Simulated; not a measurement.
# C₃H₆BrF: a spread of methods and bases, part 2 of 2

Gaussian basis; the settings change from run to run. The steps go on from the part before.

## Step 6: PBE-QIDH/cc-pVTZ-DK

Set apart from the defaults: charge +1, multiplicity 2, high accuracy.

The input, in.yaml:

```yaml
crystal:
  periodic: [false, false, false]
  atoms:
    - {symbol: C, position_ang: [-0.808133, -0.435131, 0.986342]}
    - {symbol: C, position_ang: [0.233910, 0.415112, 0.298041]}
    - {symbol: F, position_ang: [1.431288, 0.288426, 0.982622]}
    - {symbol: C, position_ang: [0.439651, -0.013692, -1.131577]}
    - {symbol: Br, position_ang: [1.648590, 1.160309, -2.089202]}
    - {symbol: H, position_ang: [-1.785534, -0.299709, 0.518946]}
    - {symbol: H, position_ang: [-0.884834, -0.145430, 2.035103]}
    - {symbol: H, position_ang: [-0.538308, -1.492417, 0.937528]}
    - {symbol: H, position_ang: [-0.042494, 1.473920, 0.334666]}
    - {symbol: H, position_ang: [-0.502489, 0.003327, -1.676315]}
    - {symbol: H, position_ang: [0.873652, -1.011514, -1.175553]}
basis:
  gaussian: {orbitals: cc-pVTZ-DK}
total_charge: 1
magnetization: {spin_polarized: true, initial_magnetization: 1}
hamiltonian: {xc: {name: PBE-QIDH}}
accuracy: high
output: {forces: true}
```

Run with:

```
dft run in.yaml --threads 4 --pin off --events-out ev --progress --plain --max-ram 10444MiB
```

The log of the run, cut to the lines that bear on the results:

```text
Functional definition: PBE-QIDH
  name "PBE-QIDH"
  cite "Brémond, Sancho-García, Pérez-Jiménez & Adamo, J. Chem. Phys. 141, 031101 (2014) doi:10.1063/1.4890314"
  cite "Perdew, Burke & Ernzerhof, Phys. Rev. Lett. 77, 3865 (1996) doi:10.1103/PhysRevLett.77.3865"
[...]
4363 factors; integrals over basis functions are off by at most 5.3e-9 eV
[...]
mean field -76806.34900800 eV, -2822.5812648309 hartree, gradient 2.7e-8 eV, S^2 0.756893; 3 other end points of the search recorded, 0 dependent functions left out
13 core orbitals not correlated: weight in the atoms' cores, before any rotation towards them, 1.000 or more for the frozen orbitals, at most 0.000 for the correlated occupied ones
reference -76806.34900913 eV, -2822.5812648722 hartree; 21, 20 occupied and 213, 214 virtual orbitals, 4363 factors
second order -29.27121787 eV of doubles, -0.00000000 eV of singles
[...]
Atom 1 at     0.233910     0.415112     0.298041 Å, force     0.210851     0.692720     0.907550 eV/Å
Atom 2 at     1.431288     0.288426     0.982622 Å, force    -0.329514     0.055366    -0.696113 eV/Å
Atom 3 at     0.439651    -0.013692    -1.131577 Å, force    -0.011522    -0.739573     0.783860 eV/Å
Atom 4 at     1.648590     1.160309    -2.089202 Å, force    -0.152745    -0.153142     0.140791 eV/Å
Atom 5 at    -1.785534    -0.299709     0.518946 Å, force     0.143178    -0.016009     0.097200 eV/Å
Atom 6 at    -0.884834    -0.145430     2.035103 Å, force     0.127888     0.037040    -0.252715 eV/Å
Atom 7 at    -0.538308    -1.492417     0.937528 Å, force    -0.038389     0.187129     0.038819 eV/Å
Atom 8 at    -0.042494     1.473920     0.334666 Å, force     0.016939    -0.199765     0.018689 eV/Å
Atom 9 at    -0.502489     0.003327    -1.676315 Å, force     0.048417     0.239306    -0.366864 eV/Å
Atom 10 at     0.873652    -1.011514    -1.175553 Å, force     0.128244     0.141934    -0.324464 eV/Å
Dipole moment:    -0.378009    -0.033599    -0.589660 e Å
```

It took 59 s on 4 threads of AMD EPYC 9R45, shared host; peak memory 2.5 GiB.

Largest force 1.161 eV/Å, ⟨S²⟩ 0.757.

## Step 7: B97/def2-SVP

Set apart from the defaults: multiplicity 3, density fitting with cc-pVTZ-jkfit.

Edit in.yaml of step 6 so:

```diff
@@ -15,7 +15,4 @@
 basis:
-  gaussian: {orbitals: cc-pVTZ-DK}
-total_charge: 1
-magnetization: {spin_polarized: true, initial_magnetization: 1}
-hamiltonian: {xc: {name: PBE-QIDH}}
-accuracy: high
-output: {forces: true}
+  gaussian: {orbitals: def2-SVP, fitting: {mean_field: cc-pVTZ-jkfit}}
+magnetization: {spin_polarized: true, initial_magnetization: 2}
+hamiltonian: {xc: {name: B97}}
```

Launched as before.

The log of the run, cut to the lines that bear on the results:

```text
Functional definition: B97
  name "B97"
  cite "Becke, J. Chem. Phys. 107, 8554 (1997) doi:10.1063/1.475007"
[...]
      + integral(e_c_pw_opposite_spin*poly(b97_u_opposite, cos0, cos1, cos2))
703 factors; integrals over basis functions are off by at most 1.1e-1 eV
[...]
mean field -75948.04147202 eV, -2791.0390446654 hartree, gradient 8.9e-6 eV, S^2 2.003755; 3 other end points of the search recorded, 0 dependent functions left out
reference -75948.04149344 eV, -2791.0390454523 hartree; 35, 33 occupied and 83, 85 virtual orbitals, 703 factors
Total energy: -75948.04149344 eV, -2791.0390454523 hartree
```

Run time: 5.5 s. Hardware: 4 threads of AMD EPYC 9R45, shared host.

⟨S²⟩ 2.004.

## Step 8: PBE-QIDH/def2-mTZVP

Set apart from the defaults: charge -1, multiplicity 2, a grid of angular degree 47, high accuracy.

Edit in.yaml of step 7 so:

```diff
@@ -15,4 +15,7 @@
 basis:
-  gaussian: {orbitals: def2-SVP, fitting: {mean_field: cc-pVTZ-jkfit}}
-magnetization: {spin_polarized: true, initial_magnetization: 2}
-hamiltonian: {xc: {name: B97}}
+  gaussian: {orbitals: def2-mTZVP, final_grid: {core_spheres: 20, valence_spheres: 16, degree: 47}}
+total_charge: -1
+magnetization: {spin_polarized: true, initial_magnetization: 1}
+hamiltonian: {xc: {name: PBE-QIDH}}
+accuracy: high
+output: {forces: true}
```

Launched as before.

The log of the run, cut to the lines that bear on the results:

```text
Functional definition: PBE-QIDH
  name "PBE-QIDH"
  cite "Brémond, Sancho-García, Pérez-Jiménez & Adamo, J. Chem. Phys. 141, 031101 (2014) doi:10.1063/1.4890314"
  cite "Perdew, Burke & Ernzerhof, Phys. Rev. Lett. 77, 3865 (1996) doi:10.1103/PhysRevLett.77.3865"
[...]
2673 factors; integrals over basis functions are off by at most 1.7e-8 eV
[...]
mean field -75937.65352566 eV, -2790.6572946777 hartree, gradient 5.2e-8 eV, S^2 0.756284; 2 other end points of the search recorded, 0 dependent functions left out
13 core orbitals not correlated: weight in the atoms' cores, before any rotation towards them, 1.000 or more for the frozen orbitals, at most 0.000 for the correlated occupied ones
reference -75937.65352680 eV, -2790.6572947197 hartree; 22, 21 occupied and 95, 96 virtual orbitals, 2673 factors
second order -26.05261110 eV of doubles, -0.00000000 eV of singles
[...]
Atom 1 at     0.233910     0.415112     0.298041 Å, force    -0.598496    -0.796357    -1.148691 eV/Å
Atom 2 at     1.431288     0.288426     0.982622 Å, force     0.332938    -0.043769     0.440801 eV/Å
Atom 3 at     0.439651    -0.013692    -1.131577 Å, force    -2.834180    -2.724638     2.514345 eV/Å
Atom 4 at     1.648590     1.160309    -2.089202 Å, force     3.343177     3.386977    -2.604606 eV/Å
Atom 5 at    -1.785534    -0.299709     0.518946 Å, force     0.218198    -0.034050    -0.006978 eV/Å
Atom 6 at    -0.884834    -0.145430     2.035103 Å, force    -0.124963     0.122836     0.537268 eV/Å
Atom 7 at    -0.538308    -1.492417     0.937528 Å, force    -0.074673     0.203905    -0.093822 eV/Å
Atom 8 at    -0.042494     1.473920     0.334666 Å, force    -0.042988     0.028759     0.014020 eV/Å
Atom 9 at    -0.502489     0.003327    -1.676315 Å, force    -0.158047    -0.089103     0.067989 eV/Å
Atom 10 at     0.873652    -1.011514    -1.175553 Å, force    -0.128332    -0.119262     0.075836 eV/Å
Dipole moment:    -0.263744    -0.087047     0.197167 e Å
```

It took 13 s on 4 threads of AMD EPYC 9R45, shared host; peak memory 1.1 GiB.

Largest force 5.425 eV/Å, ⟨S²⟩ 0.756.

## Step 9: MP2/aug-pcseg-2

Options: density fitting with cc-pVTZ-jkfit, correlated electrons set to all, high accuracy.

Edit in.yaml of step 8 so:

```diff
@@ -15,6 +15,5 @@
 basis:
-  gaussian: {orbitals: def2-mTZVP, final_grid: {core_spheres: 20, valence_spheres: 16, degree: 47}}
-total_charge: -1
-magnetization: {spin_polarized: true, initial_magnetization: 1}
-hamiltonian: {xc: {name: PBE-QIDH}}
+  gaussian: {orbitals: aug-pcseg-2, fitting: {mean_field: cc-pVTZ-jkfit}}
+hamiltonian: {xc: {name: HF}}
+correlation: {method: mp2, electrons: all}
 accuracy: high
```

Same command.

The log of the run, cut to the lines that bear on the results:

```text
Functional definition: HF
  name "HF"
  cite "Fock, Z. Phys. 61, 126 (1930) doi:10.1007/BF01340294"
  parent pbe
[...]
703 factors; integrals over basis functions are off by at most 7.8e-1 eV
[...]
mean field -75894.01610475 eV, -2789.0536490378 hartree, gradient 1.2e-8 eV, S^2 0.000000; 0 other end points of the search recorded, 0 dependent functions left out
reference -75894.01610475 eV, -2789.0536490378 hartree; 34, 34 occupied and 347, 347 virtual orbitals, 703 factors
second order -29.31772261 eV of doubles, -0.00000000 eV of singles
[...]
Total energy: -75923.33382736 eV, -2790.1310554716 hartree
Atom 0 at    -0.808133    -0.435131     0.986342 Å, force    -0.008155    -0.031908     0.007582 eV/Å
Atom 1 at     0.233910     0.415112     0.298041 Å, force    -0.252253     0.135691    -0.139690 eV/Å
Atom 2 at     1.431288     0.288426     0.982622 Å, force     0.086881    -0.038050     0.022764 eV/Å
Atom 3 at     0.439651    -0.013692    -1.131577 Å, force     0.003364    -0.026030    -0.035185 eV/Å
Atom 4 at     1.648590     1.160309    -2.089202 Å, force    -0.139036    -0.119246     0.160991 eV/Å
Atom 5 at    -1.785534    -0.299709     0.518946 Å, force     0.199268    -0.018329     0.080451 eV/Å
Atom 6 at    -0.884834    -0.145430     2.035103 Å, force     0.017841    -0.059567    -0.204754 eV/Å
Atom 7 at    -0.538308    -1.492417     0.937528 Å, force    -0.038839     0.217892     0.003687 eV/Å
Atom 8 at    -0.042494     1.473920     0.334666 Å, force     0.058517    -0.227430    -0.034235 eV/Å
Atom 9 at    -0.502489     0.003327    -1.676315 Å, force     0.154075    -0.006409     0.110594 eV/Å
Atom 10 at     0.873652    -1.011514    -1.175553 Å, force    -0.081664     0.173385     0.027794 eV/Å
Dipole moment:    -0.575418    -0.217486     0.058536 e Å
```

It took 6.5 s on 4 threads of AMD EPYC 9R45, shared host; peak memory 1.1 GiB.

Largest force 0.319 eV/Å, dipole 2.97 D.

## Step 10: RPA/pcseg-2

Set apart from the defaults: high accuracy.

Edit in.yaml of step 9 so:

```diff
@@ -15,6 +15,5 @@
 basis:
-  gaussian: {orbitals: aug-pcseg-2, fitting: {mean_field: cc-pVTZ-jkfit}}
+  gaussian: {orbitals: pcseg-2}
 hamiltonian: {xc: {name: HF}}
-correlation: {method: mp2, electrons: all}
+correlation: {method: rpa}
 accuracy: high
-output: {forces: true}
```

Launched as before.

The log of the run:

```text
Functional definition: HF
  name "HF"
  cite "Fock, Z. Phys. 61, 126 (1930) doi:10.1007/BF01340294"
  parent pbe
  exchange = exact_x
  correlation = 0
4460 factors; integrals over basis functions are off by at most 1.2e-8 eV
mean field evaluation 1: about -75890.8951 eV, gradient 3.2e1 eV
mean field evaluation 2: about -75891.1662 eV, gradient 3.2e1 eV
mean field evaluation 4: about -75893.9129 eV, gradient 3.9e0 eV
mean field evaluation 8: about -75893.9569 eV, gradient 2.3e-1 eV
mean field evaluation 16: about -75893.9572 eV, gradient 2.4e-8 eV
mean field -75893.95715132 eV, -2789.0514825392 hartree, gradient 3.7e-8 eV, S^2 0.000000; 0 other end points of the search recorded, 0 dependent functions left out
13 core orbitals not correlated: weight in the atoms' cores, before any rotation towards them, 1.000 or more for the frozen orbitals, at most 0.000 for the correlated occupied ones
reference -75893.95715132 eV, -2789.0514825392 hartree; 21, 21 occupied and 213, 213 virtual orbitals, 4460 factors
Total energy: -75925.49555586 eV, -2790.2104975286 hartree
```

Wall time 9 s (4 threads of AMD EPYC 9R45, shared host); peak memory 2 GiB.

## Step 11: The runs in one table

```csv
level,charge,multiplicity,geometry,functions,energy (eV),time
wB97X/ANO-RCC-VTZP,1,2,shaken,247,-76842.839,39 s
PBEsol/ANO-RCC-VTZP,0,1,relaxed,247,-76766.650,2.7 s
B97/ANO-RCC-VTZP,0,1,shaken,247,-76833.261,4.2 s
B3LYP/def2-TZVP,0,1,relaxed,208,-75976.057,3.9 s
PBE-QIDH/cc-pVTZ-DK,1,2,relaxed,247,-76816.106,59 s
B97/def2-SVP,0,3,relaxed,118,-75948.041,5.5 s
PBE-QIDH/def2-mTZVP,-1,2,relaxed,130,-75946.338,13 s
MP2/aug-pcseg-2,0,1,relaxed,381,-75923.334,6.5 s
RPA/pcseg-2,0,1,relaxed,247,-75925.496,9 s
```

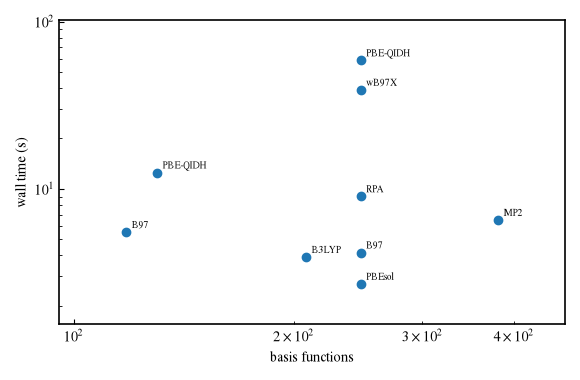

Wall time against the number of basis functions (shared host).

## Step 12: Results

What follows sums up all 2 parts.

| quantity | value |
| --- | --- |
| runs | 9 |
| quickest | PBEsol/ANO-RCC-VTZP, 2.7 s |
| slowest | PBE-QIDH/cc-pVTZ-DK, 59 s |
| spread of total energies, same state and geometry | 843.3 eV |
| dipole, same state and geometry | 2.94 to 2.97 D |

**Reading.** PBE-QIDH/cc-pVTZ-DK took 22 times as long as PBEsol/ANO-RCC-VTZP. The jobs differ in tasks and options as well as level. Total energies at one charge and spin differ by 843 eV between levels, so only differences within one level mean anything. Some of these runs are scalar-relativistic and others not, which shifts the totals of all-electron atoms past neon by several eV an atom and more; core potentials, where a basis has them, take the core out of the total altogether. At the PBE0-D4/def2-TZVP geometry and in the same state, the sound runs without point charges leave forces up to 0.39 eV/Å (PBEsol/ANO-RCC-VTZP).
